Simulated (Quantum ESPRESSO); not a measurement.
# Valence photoemission of square MgCl₂ trilayer: which shell makes which peak

Square MgCl₂ trilayer, with a = 3.933 Å in the plane. A PBEsol calculation by Quantum ESPRESSO (a plane-wave cutoff of 544 eV and 8 × 8 × 1 k-points). Each shell's density of states is weighted with its atomic cross section and its angular factor (unpolarised light, analyser at 90°) and broadened (Gaussian of 0.6 eV, Lorentzian of 0.2 eV). Atoms further below the surface count less.

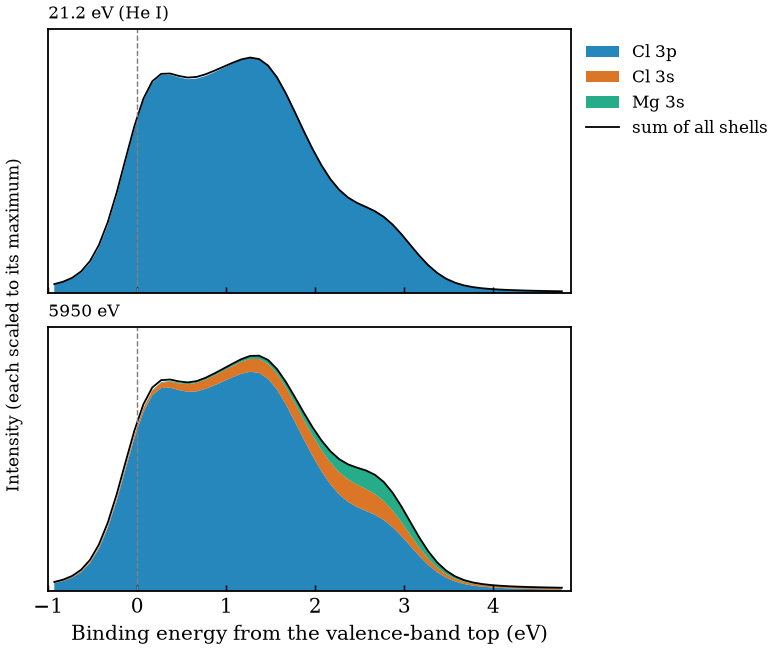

At 21.2 eV the plotted intensity is Cl 3p alone. At 5950 eV the plotted intensity is mainly Cl 3p (88 %). The share of Cl 3s grows the most on going to the higher photon energy. Between 21.2 and 5950 eV the cross section per electron falls by a factor of 680000 for Cl 3p and of 26000 for Mg 3s. Another strong line lies outside the plot: Cl 3s at 12.7 eV (with 5950 eV photons).

Measured spectra hold satellites and a background too, and their peaks are shifted by self-energy effects.

Wall times in the study that this comes from, which may hold more runs than are used here (PBEsol, MgCl2, 9 atoms, k-mesh 8×8×1, cutoff 544.2 eV), all on 4 MPI ranks of Arm Neoverse V1, shared host:

| program | run | wall time |
| --- | --- | --- |
| Quantum ESPRESSO's pw.x | SCF | 99 s |
| Quantum ESPRESSO's projwfc.x | projections | 1.8 s |

Each time is that of one step. Some steps read the files of earlier runs, which need not all be listed here.

[This study's Quantum ESPRESSO runs used version 7.5.]
